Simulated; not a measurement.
The vibrational modes at Γ computed for PbS (Galena, Fm-3m), space group Fm-3m.

Computed with an electronic-structure code: DFT PBE, scalar-relativistic, plane waves, PAW; PAW set soft_1. Run with cutoff 420 eV, 10×10×10 k-mesh, fixed occupations, PAW set soft 1. The program's warnings: field response mesh resolution. With the field response the log warns that the k mesh is coarse for the force constants too, so the frequencies may not be converged. Spin-orbit coupling is left out, which can matter for the heavy elements here.

The database entry behind the starting cell differs from later determinations by our own check (about 0.1 % short), so it need not match the best structure at ambient conditions.

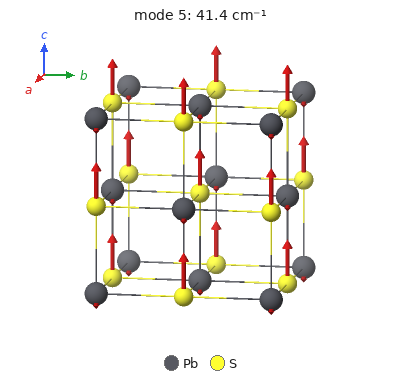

Displacement patterns of mode 5 at Γ; arrows are exaggerated. Some periodic images of atoms are drawn too.

In doubt: the program warns that the response may not be converged on this k-mesh, which bears on the force constants and all frequencies.

Read off the main features.

The highest mode in this list at Γ, 41.4 cm⁻¹, is mostly motion of S (87 % of the kinetic energy). 2 atoms give 6 modes, of which three are translations at zero and 3 are optical. In the optical mode the centre of mass rests, so S takes the share M(Pb)/(M(S) + M(Pb)) = 87 % of the kinetic energy.

The run (DFPT phonons, PBE, PbS, 2 atoms, k-mesh 10×10×10, cutoff 420 eV) took 56 s on 4 threads of Intel Xeon at 2.50GHz (Skylake/Cascade Lake), shared host.

[Hosts, paths, dates, database ids (printed as entryN), source tags and the programs' standing remarks are cut or masked in the printed files.]
